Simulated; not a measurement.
**Run report: Sr$_{2}$CuO$_{3}$, single-point calculation (part 1 of 2)**

System: Sr$_{2}$CuO$_{3}$ (Immm, 12 atoms in the cell).
Method: DFT PBE+U, scalar-relativistic, plane waves, PAW, Ueff = 4 eV on Cu d, spin-polarised.

The structure derives from an entry of the Crystallography Open Database. Figures and captions count atoms from 1; the log counts them from 0 in places.

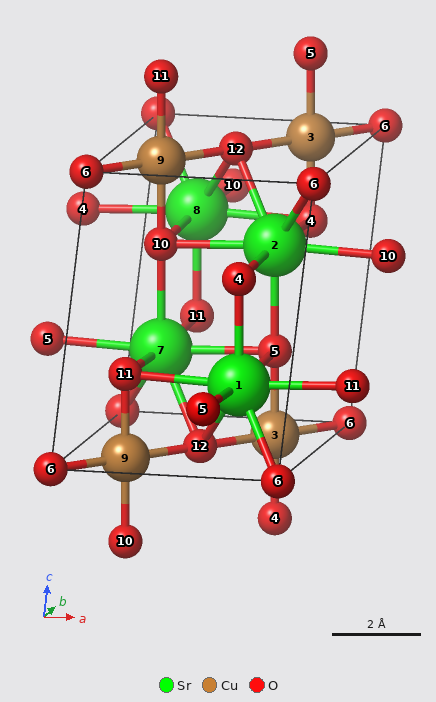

The input geometry (ball-and-stick view of the reduced cell, seen slightly off an axis; bonded neighbours outside the cell are drawn too; atoms are numbered from 1 in the order of the input).

Results in brief:

```json
{"quantity": "outcome", "value": "converged"}
{"quantity": "space group (tolerance 0.01 Å)", "value": "Immm (71)"}
{"quantity": "electrons treated", "value": "114"}
{"quantity": "free energy", "value": "−30840.3838 eV"}
{"quantity": "Fermi energy", "value": "9.629 eV"}
{"quantity": "gap on the k-point mesh", "value": "1.04 eV"}
{"quantity": "gap on the band path", "value": "1.03 eV"}
{"quantity": "net moment of the cell", "value": "0.00 μB"}
{"quantity": "integrated absolute moment", "value": "1.38 μB"}
{"quantity": "pressure", "value": "−0.02 GPa"}
{"quantity": "largest force (length of the vector)", "value": "0.001 eV/Å"}
{"quantity": "hardware", "value": "8 threads of Intel Xeon @ 2.50GHz (Skylake/Cascade Lake), 64 GiB of memory available, shared host"}
{"quantity": "wall time", "value": "1.9 min (CPU time 13 min)"}
{"quantity": "peak memory", "value": "1.9 GiB"}
```

Input file:
```yaml
crystal:
  lattice:
    - [1.7683769764, -1.9837403727, 6.3791497052]
    - [1.7683769764, -1.9837403727, -6.3791497052]
    - [3.5365398124, 3.9672905181, 0.0]
  atoms:
    - { symbol: Sr, position: [0.3971342571, 0.1028657429, 0.25] }
    - { symbol: Sr, position: [0.1028657429, -0.6028657429, 0.25] }
    - { symbol: Cu, position: [-0.25, -0.25, 0.25], spin: 0.45 }
    - { symbol: O, position: [0.5940768513, -0.0940768513, 0.25] }
    - { symbol: O, position: [-0.0940768513, -0.4059231487, 0.25] }
    - { symbol: O, position: [-1.3358e-06, -1.3358e-06, 1.5041e-06] }
    - { symbol: Sr, position: [0.8971339181, 0.6028660819, 0.75] }
    - { symbol: Sr, position: [0.6028660819, -0.1028660819, 0.75] }
    - { symbol: Cu, position: [0.25, 0.25, 0.75], spin: -0.45 }
    - { symbol: O, position: [1.0940761379, 0.4059238621, 0.75] }
    - { symbol: O, position: [0.4059238621, 0.0940761379, 0.75] }
    - { symbol: O, position: [0.5000013358, 0.5000013358, 0.4999984959] }
basis:
  ecutwfc: 420
  ecutrho_ratio: 4
kpoints:
  mp_grid: { grid: [4, 4, 4] }
  band_path: { path: [VBM, CBM], npoints: 2 }
hamiltonian:
  xc: pbe
  hubbard: { sites: [{ species: Cu, l: d, u_eff: 4.0 }] }
scf:
  occupations: { method: gaussian, width: 0.05 }
  lower_state_search: "off"
output:
  forces: true
  stress: true
  eigenvalues: true
  populations: true
  hubbard: { sites: [{ species: Cu, l: d }] }
magnetization:
  spin_polarized: true
checkpoint:
  read: start.run
  write: ck
  compress: false
  write_wavefunctions: false
  write_every: 100000
```

Command:
```bash
dft run input.yaml --threads 8 --pin off --max-ram 22528MiB --backend cpu --events-out ev --progress --plain --runs-dir out
```

What the program printed:
```
Sr: projections on atomic orbitals take those of the free atom [Ar 3d10] 4s2 4p6 5s2, of charge +0.00 (hamiltonian.pseudopotentials.projection_atoms); the dataset's partial waves leave at most 2.8e-6 of an orbital's norm unspanned inside its sphere
Cu: projections on atomic orbitals take those of the free atom [Ne] 3s2 3p6 3d10 4s1, of charge +0.00 (hamiltonian.pseudopotentials.projection_atoms); the dataset's partial waves leave at most 2.0e-6 of an orbital's norm unspanned inside its sphere
O: projections on atomic orbitals take those of the free atom [He] 2s2 2p4, of charge +0.00 (hamiltonian.pseudopotentials.projection_atoms); the dataset's partial waves leave at most 1.9e-8 of an orbital's norm unspanned inside its sphere
Engine: dft, x86_64-unknown-linux-gnu
Pseudopotentials: kind: paw
Pseudopotential: Sr, paw, valence charge 10, recommended cutoff 420 eV (normal), Sr.paw
Pseudopotential: Cu, paw, valence charge 19, recommended cutoff 420 eV (normal), Cu.paw
Pseudopotential: O, paw, valence charge 6, recommended cutoff 420 eV (normal), O.paw
Functional definition: PBE
  parameter kappa = 0.804
  parameter beta = 0.06672455060314922
  exchange = pbe_x(kappa = kappa, mu = beta*pi^2/3)
  correlation = pbe_c(beta = beta)
Crystal: 12 atoms, lattice volume = 179.015 Å³
Basis set: ecut = 420 eV, 3507 PW (Γ), exchange–correlation on 96×96×72 points (8 copies of the dense FFT grid, shifted against one another)
Bands: 70, of which v1, the nominal top of the filled ones, is band 57 counted from 1 (56 counted from 0)
Symmetry: 4 space group operations
Space group: C2/m (ITA 12), of the structure as read, at distance tolerance 5.6e-5 Å
Magnetic group: BNS 12.63 (UNI 70), of the structure as read, at distance tolerance 5.6e-5 Å
k-points: 24 of 64
Non-local potential: Sr, projectors of the file, l = 0: 3, l = 1: 2, l = 2: 2
Non-local potential: Cu, projectors of the file, l = 0: 3, l = 1: 2, l = 2: 3, l = 3: 1
Non-local potential: O, projectors of the file, l = 0: 2, l = 1: 2, l = 2: 1
PAW form: soft (Blöchl's): semilocal exchange-correlation on the pseudo side does not see the compensation charge
PAW one-centre angular grid: Sr, 110 points (default); XC on 64 Gauss nodes
PAW one-centre angular grid: Cu, 590 points (default); XC on 64 Gauss nodes
PAW one-centre angular grid: O, 110 points (default); XC on 64 Gauss nodes
Initial density: read from a saved state, or passed on in memory by an earlier SCF of this step, an earlier step, the calling program or the single point that the run made first
Stability of the state it starts from, as read at its close in the collinear treatment: not read negative (Ritz values of 1 − χ₀K, real part plus size of imaginary part, from 1.0 to 1.0, by its mixing steps under the symmetry group of the SCF that read it); its run was given moments
Starting moments: Σ|m| = 0.9 μB on 2 of 12 sites; this step starts from the density that it was given
Initial wavefunctions: pseudopotential atomic-orbital guess
Functional: x = pbe(κ = 0.804, μ = 0.2195149727645171), c = pbe(β = 0.06672455060314922)
the translation (0.5, 0.5, 0.5) carries every atom to within crystal.symmetry.tolerance of an atom of its element with the starting moment reversed, but both spin channels are solved: the run starts from a saved state that isn't shown to keep it, or this solve from the single point that its walk made first
iter 1 solved again at ethr=1.24e-6 eV; its pass at ethr=3.10e-3 eV (dr2=1.42e-3 eV) is discarded
SCF iter   1: F=—  HF=-30840.383777 eV  |F-HF|=—  |Δ(HF+E_count)|=         —  Δρ=9.33e-7 (↑9.21e-7 ↓9.33e-7)  dr2=6.22e-9  dr2_m=8.84e-11  M=0.000 μB ∫|m|=1.396 μB  β_m=0.30  ethr=1.24e-6  ⟨swp⟩=3.9  Hψ=25533  notcnv=0
eigensolver tolerance schedule: the retry pair's looser diagonalisation over-reported the residual by 227793.87 of it (diagonalisation noise at an unbounded share of the residual, at the tolerance the schedule requests for it); recorded, not acted on — ethr = c·dr2/N_el stays at c = 1.0e-1
preconditioner: auto → Resta (q_TF=auto, 2.531 Å⁻¹)  ε∞=4.9  [insulator: Δε(μ)=1.038 eV  Ē_g=13.408 eV  σ=0.050 eV  W_gap=1.00  n_scr=42 (ndim 8)  ℏωp=26.3 eV  f_vac=0.012  D(μ)=0.00/eV (n_scr^D=0)  ε∞_Penn≈4.9]
spin=Collinear: Resta preconditioning applied to the charge; magnetization (m = ρ↑ − ρ↓) channel mixes plain (no charge-response kernel on spin).
SCF iter   2: F=—  HF=-30840.383850 eV  |F-HF|=—  |Δ(HF+E_count)|=   7.27e-5  Δρ=5.65e-7 (↑5.63e-7 ↓5.65e-7)  dr2=1.26e-9  dr2_m=3.95e-11  M=0.000 μB ∫|m|=1.396 μB  β_m=0.27  ethr=5.45e-12  ⟨swp⟩=11.9  Hψ=19664  notcnv=0
SCF iter   3: F=-30840.383850 eV  HF=-30840.383850 eV  |F-HF|=1.20e-10  |Δ(HF+E_count)|=  1.78e-10  Δρ=2.74e-7 (↑2.74e-7 ↓2.73e-7)  dr2=2.28e-10  dr2_m=4.43e-12  M=0.000 μB ∫|m|=1.396 μB  ethr=1.11e-12  ⟨swp⟩=1.0  Hψ=8116  notcnv=0
SCF 1 converged in 3 iterations: F = -30840.383850 eV  dr2 = 2.28e-10
  greatest PAW one-centre occupation: 1.000 electrons in one spin orbital (limit 2), on the Cu atom at site 8 (counted from 0), in its partial waves of l = 0
NSCF: frozen V_eff on 68 k-points
the translation (0.5, 0.5, 0.5) carries every atom to within crystal.symmetry.tolerance of an atom of its element with the starting moment reversed, but both spin channels are solved: the SCF whose density it solves on was not solved under it
NSCF: frozen V_eff on 68 k-points
the translation (0.5, 0.5, 0.5) carries every atom to within crystal.symmetry.tolerance of an atom of its element with the starting moment reversed, but both spin channels are solved: the SCF whose density it solves on was not solved under it
NSCF: frozen V_eff on 68 k-points
the translation (0.5, 0.5, 0.5) carries every atom to within crystal.symmetry.tolerance of an atom of its element with the starting moment reversed, but both spin channels are solved: the SCF whose density it solves on was not solved under it
NSCF: frozen V_eff on 68 k-points
the translation (0.5, 0.5, 0.5) carries every atom to within crystal.symmetry.tolerance of an atom of its element with the starting moment reversed, but both spin channels are solved: the SCF whose density it solves on was not solved under it
NSCF: frozen V_eff on 68 k-points
the translation (0.5, 0.5, 0.5) carries every atom to within crystal.symmetry.tolerance of an atom of its element with the starting moment reversed, but both spin channels are solved: the SCF whose density it solves on was not solved under it
NSCF: frozen V_eff on 7 k-points
the translation (0.5, 0.5, 0.5) carries every atom to within crystal.symmetry.tolerance of an atom of its element with the starting moment reversed, but both spin channels are solved: the SCF whose density it solves on was not solved under it
NSCF: frozen V_eff on 27 k-points
the translation (0.5, 0.5, 0.5) carries every atom to within crystal.symmetry.tolerance of an atom of its element with the starting moment reversed, but both spin channels are solved: the SCF whose density it solves on was not solved under it
NSCF: frozen V_eff on 68 k-points
the translation (0.5, 0.5, 0.5) carries every atom to within crystal.symmetry.tolerance of an atom of its element with the starting moment reversed, but both spin channels are solved: the SCF whose density it solves on was not solved under it
NSCF: frozen V_eff on 50 k-points
the translation (0.5, 0.5, 0.5) carries every atom to within crystal.symmetry.tolerance of an atom of its element with the starting moment reversed, but both spin channels are solved: the SCF whose density it solves on was not solved under it
NSCF: frozen V_eff on 27 k-points
the translation (0.5, 0.5, 0.5) carries every atom to within crystal.symmetry.tolerance of an atom of its element with the starting moment reversed, but both spin channels are solved: the SCF whose density it solves on was not solved under it
NSCF: frozen V_eff on 68 k-points
the translation (0.5, 0.5, 0.5) carries every atom to within crystal.symmetry.tolerance of an atom of its element with the starting moment reversed, but both spin channels are solved: the SCF whose density it solves on was not solved under it
NSCF: frozen V_eff on 8 k-points
the translation (0.5, 0.5, 0.5) carries every atom to within crystal.symmetry.tolerance of an atom of its element with the starting moment reversed, but both spin channels are solved: the SCF whose density it solves on was not solved under it
NSCF: frozen V_eff on 37 k-points
the translation (0.5, 0.5, 0.5) carries every atom to within crystal.symmetry.tolerance of an atom of its element with the starting moment reversed, but both spin channels are solved: the SCF whose density it solves on was not solved under it
NSCF: frozen V_eff on 43 k-points
the translation (0.5, 0.5, 0.5) carries every atom to within crystal.symmetry.tolerance of an atom of its element with the starting moment reversed, but both spin channels are solved: the SCF whose density it solves on was not solved under it
NSCF: frozen V_eff on 42 k-points
the translation (0.5, 0.5, 0.5) carries every atom to within crystal.symmetry.tolerance of an atom of its element with the starting moment reversed, but both spin channels are solved: the SCF whose density it solves on was not solved under it
NSCF: frozen V_eff on 38 k-points
the translation (0.5, 0.5, 0.5) carries every atom to within crystal.symmetry.tolerance of an atom of its element with the starting moment reversed, but both spin channels are solved: the SCF whose density it solves on was not solved under it
NSCF: frozen V_eff on 17 k-points
the translation (0.5, 0.5, 0.5) carries every atom to within crystal.symmetry.tolerance of an atom of its element with the starting moment reversed, but both spin channels are solved: the SCF whose density it solves on was not solved under it
NSCF: frozen V_eff on 26 k-points
the translation (0.5, 0.5, 0.5) carries every atom to within crystal.symmetry.tolerance of an atom of its element with the starting moment reversed, but both spin channels are solved: the SCF whose density it solves on was not solved under it
NSCF: frozen V_eff on 33 k-points
the translation (0.5, 0.5, 0.5) carries every atom to within crystal.symmetry.tolerance of an atom of its element with the starting moment reversed, but both spin channels are solved: the SCF whose density it solves on was not solved under it
NSCF: frozen V_eff on 27 k-points
the translation (0.5, 0.5, 0.5) carries every atom to within crystal.symmetry.tolerance of an atom of its element with the starting moment reversed, but both spin channels are solved: the SCF whose density it solves on was not solved under it
NSCF: frozen V_eff on 15 k-points
the translation (0.5, 0.5, 0.5) carries every atom to within crystal.symmetry.tolerance of an atom of its element with the starting moment reversed, but both spin channels are solved: the SCF whose density it solves on was not solved under it
NSCF: frozen V_eff on 17 k-points
the translation (0.5, 0.5, 0.5) carries every atom to within crystal.symmetry.tolerance of an atom of its element with the starting moment reversed, but both spin channels are solved: the SCF whose density it solves on was not solved under it
NSCF: frozen V_eff on 14 k-points
the translation (0.5, 0.5, 0.5) carries every atom to within crystal.symmetry.tolerance of an atom of its element with the starting moment reversed, but both spin channels are solved: the SCF whose density it solves on was not solved under it
NSCF: frozen V_eff on 8 k-points
the translation (0.5, 0.5, 0.5) carries every atom to within crystal.symmetry.tolerance of an atom of its element with the starting moment reversed, but both spin channels are solved: the SCF whose density it solves on was not solved under it
NSCF: frozen V_eff on 4 k-points
the translation (0.5, 0.5, 0.5) carries every atom to within crystal.symmetry.tolerance of an atom of its element with the starting moment reversed, but both spin channels are solved: the SCF whose density it solves on was not solved under it
NSCF: frozen V_eff on 8 k-points
the translation (0.5, 0.5, 0.5) carries every atom to within crystal.symmetry.tolerance of an atom of its element with the starting moment reversed, but both spin channels are solved: the SCF whose density it solves on was not solved under it
NSCF: frozen V_eff on 6 k-points
the translation (0.5, 0.5, 0.5) carries every atom to within crystal.symmetry.tolerance of an atom of its element with the starting moment reversed, but both spin channels are solved: the SCF whose density it solves on was not solved under it
NSCF: frozen V_eff on 4 k-points
the translation (0.5, 0.5, 0.5) carries every atom to within crystal.symmetry.tolerance of an atom of its element with the starting moment reversed, but both spin channels are solved: the SCF whose density it solves on was not solved under it
NSCF: frozen V_eff on 4 k-points
the translation (0.5, 0.5, 0.5) carries every atom to within crystal.symmetry.tolerance of an atom of its element with the starting moment reversed, but both spin channels are solved: the SCF whose density it solves on was not solved under it
NSCF: frozen V_eff on 8 k-points
the translation (0.5, 0.5, 0.5) carries every atom to within crystal.symmetry.tolerance of an atom of its element with the starting moment reversed, but both spin channels are solved: the SCF whose density it solves on was not solved under it
NSCF: frozen V_eff on 21 k-points
the translation (0.5, 0.5, 0.5) carries every atom to within crystal.symmetry.tolerance of an atom of its element with the starting moment reversed, but both spin channels are solved: the SCF whose density it solves on was not solved under it
NSCF: frozen V_eff on 4 k-points
the translation (0.5, 0.5, 0.5) carries every atom to within crystal.symmetry.tolerance of an atom of its element with the starting moment reversed, but both spin channels are solved: the SCF whose density it solves on was not solved under it
NSCF: frozen V_eff on 9 k-points
the translation (0.5, 0.5, 0.5) carries every atom to within crystal.symmetry.tolerance of an atom of its element with the starting moment reversed, but both spin channels are solved: the SCF whose density it solves on was not solved under it
NSCF: frozen V_eff on 6 k-points
the translation (0.5, 0.5, 0.5) carries every atom to within crystal.symmetry.tolerance of an atom of its element with the starting moment reversed, but both spin channels are solved: the SCF whose density it solves on was not solved under it
NSCF: frozen V_eff on 5 k-points
the translation (0.5, 0.5, 0.5) carries every atom to within crystal.symmetry.tolerance of an atom of its element with the starting moment reversed, but both spin channels are solved: the SCF whose density it solves on was not solved under it
NSCF: frozen V_eff on 10 k-points
the translation (0.5, 0.5, 0.5) carries every atom to within crystal.symmetry.tolerance of an atom of its element with the starting moment reversed, but both spin channels are solved: the SCF whose density it solves on was not solved under it
NSCF: frozen V_eff on 6 k-points
```
